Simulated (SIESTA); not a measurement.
**FePt: 7 runs along one coordinate**

System: FePt (P4/mmm, 2 atoms in the cell).
Method: Kohn-Sham DFT of a periodic cell, LDA, PseudoDojo 0.4 standard, converted to PSML, spin-polarised (SIESTA 5.4.2).

The 7 runs differ only in the geometry, by an even scaling of the cell at fixed fractional positions. The structure derives from an entry of the Crystallography Open Database.

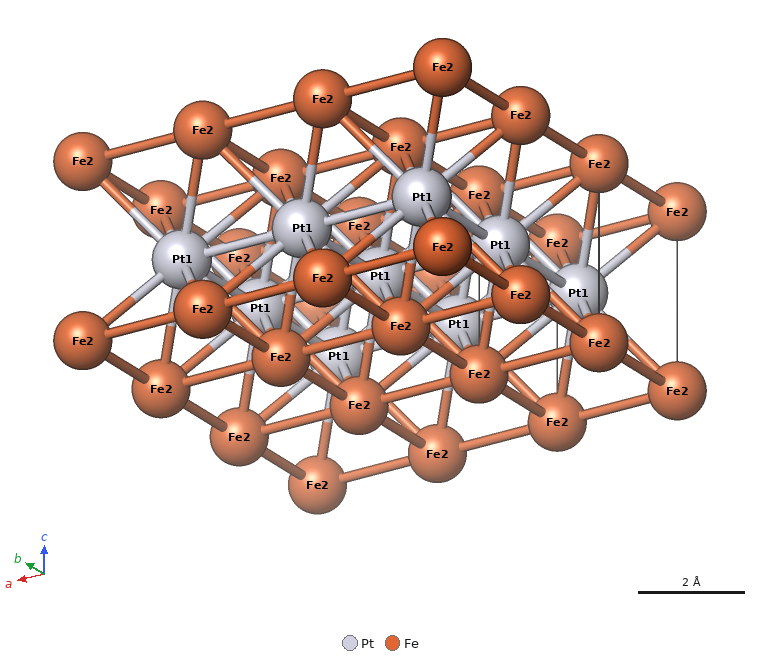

Figure 1. The structure of run 4 (ball-and-stick view of the cell of the calculation, repeated 3 × 3 × 1, seen at an oblique angle; atoms are numbered from 1 in the order of the input). An atom can appear more than once, as a periodic image.

### Input of run 4
```
SystemName                      Tetraferroplatinum
SystemLabel                     FePt
NumberOfSpecies                 2
NumberOfAtoms                   2
%block ChemicalSpeciesLabel
  1  78 Pt
  2  26 Fe
%endblock ChemicalSpeciesLabel

LatticeConstant                 1.0 Ang
%block LatticeVectors
     2.7235000000     0.0000000000     0.0000000000
     0.0000000000     2.7235000000     0.0000000000
     0.0000000000     0.0000000000     3.7200000000
%endblock LatticeVectors
AtomicCoordinatesFormat         Fractional
%block AtomicCoordinatesAndAtomicSpecies
     0.5000000000     0.5000000000     0.5000000000  1  Pt
     0.0000000000     0.0000000000     0.0000000000  2  Fe
%endblock AtomicCoordinatesAndAtomicSpecies

%block kgrid.MonkhorstPack
    8   0   0  0.0
    0   8   0  0.0
    0   0   5  0.0
%endblock kgrid.MonkhorstPack
XC.Functional                   LDA
XC.Authors                      PW92
PAO.BasisSize                   DZP
PAO.EnergyShift                 0.003 Ry
Mesh.Cutoff                     800 Ry
Spin                            polarized
%block DM.InitSpin
    1   0.000
    2   3.000
%endblock DM.InitSpin
OccupationFunction              FD
ElectronicTemperature           0.05 eV
MaxSCFIterations                200
SCF.MustConverge                false
SCF.Mixer.Method                Pulay
SCF.Mixer.Weight                0.1
SCF.Mixer.History               10
SCF.DM.Tolerance                5.0e-05
SCF.H.Tolerance                 1.0e-03 eV
WriteForces                     true
Charge.Mulliken                 end
%block PAO.Basis
  Pt 5
  n=5 0 2
    2.732 0.000
  n=6 0 2
    7.210 0.000
  n=5 1 2
    3.260 0.000
  n=6 1 1
    7.210
  n=5 2 2
    5.681 0.000
  Fe 5
  n=3 0 2
    2.635 0.000
  n=4 0 2
    7.489 0.000
  n=3 1 2
    2.949 0.000
  n=4 1 1
    7.489
  n=3 2 2
    4.849 0.000
%endblock PAO.Basis
```

Command:
```bash
siesta FePt.fdf > FePt.out 2>&1
```

Run 5 differs from it as follows:
```diff
-     2.7235000000     0.0000000000     0.0000000000
-     0.0000000000     2.7235000000     0.0000000000
-     0.0000000000     0.0000000000     3.7200000000
+     2.7415369495     0.0000000000     0.0000000000
+     0.0000000000     2.7415369495     0.0000000000
+     0.0000000000     0.0000000000     3.7446364796
```

### Results, with one run withheld

```tsv
run	volume per atom (Å³)	free energy per atom, from the lowest run given (meV)	pressure (GPa)
1	12.969	0.48	3.18
2	13.245	0.00	−2.45
3	13.521	8.56	−7.41
4	13.796	25.13	−11.71
5	14.072	?	?
6	14.348	78.00	−18.70
7	14.624	112.64	−21.45
```

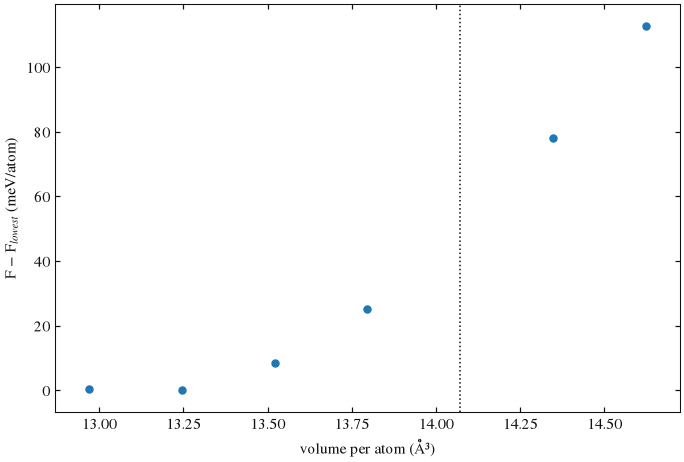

Figure 2. Free energy per atom of the runs given; the dotted line marks run 5.

Fit the runs given and predict run 5.

A cubic polynomial in V^(−2/3) (the Birch–Murnaghan form), fitted to the 6 runs given, misses them by at most 0.04 meV per atom. With x = V^(−2/3) − 0.17440 Å⁻², it reads F = 20.502 − 7913.9 x + 7.0963e+05 x² + 3.4097e+06 x³ (meV per atom). At run 5 it gives 48.56 meV per atom, and the run itself gives 48.56. The slope of the fit gives a pressure −dF/dV of −15.44 GPa there, and the run prints −15.42 GPa. The fit has its minimum at 13.120 Å³ per atom, where V d²F/dV² gives 268 GPa. Cell shape and fractional positions are held, so this is the stiffness under even scaling; the relaxed bulk modulus wasn't computed.

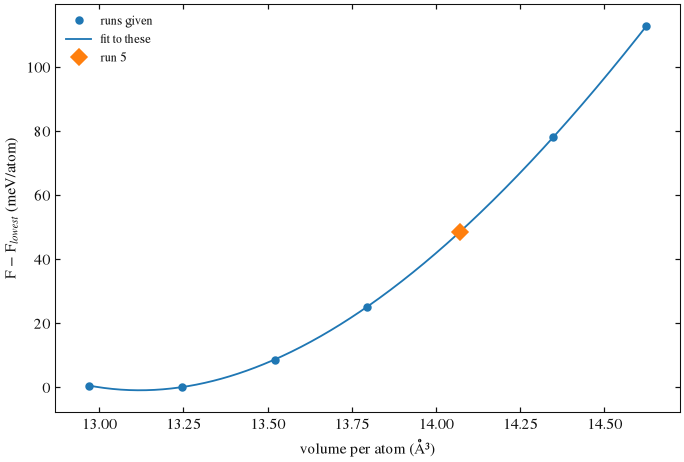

Figure 3. The fit and the withheld run.

### Some lines of the output (run 5)
```
[...]
outcell: Cell volume (Ang**3)        :     28.1448
stepf: Fermi-Dirac step function
siesta: Etot    =     -6954.150401
siesta: FreeEng =     -6954.174352
        iscf     Eharris(eV)        E_KS(eV)     FreeEng(eV)     dDmax    Ef(eV) dHmax(eV)
siesta: E_KS(eV) =            -6963.7253
siesta: E_KS - E_eggbox =     -6963.7253
siesta: Etot    =     -6963.725311
siesta: FreeEng =     -6963.737140
siesta:         Fermi =      -4.529730
siesta: Cell volume =         28.144781 Ang**3
    Orbital volume contribution        =           1.800159 eV
```

Notes: Points of doubt noted for this run: mulliken charges of long orbitals. Spin–orbit coupling is left out, which matters for Pt. With a small basis of atomic orbitals these values can differ much from converged plane-wave results.

Time and hardware: 7 timed runs behind this (LDA single point; inputs of 2 atoms) took 73 to 81 s of wall time each (median 76 s), on one thread of Intel Xeon Platinum 8488C (Sapphire Rapids). Launch command of the longest: `siesta < FePt.fdf > FePt.out 2>&1`. The hosts were shared with other jobs, which can slow a run.
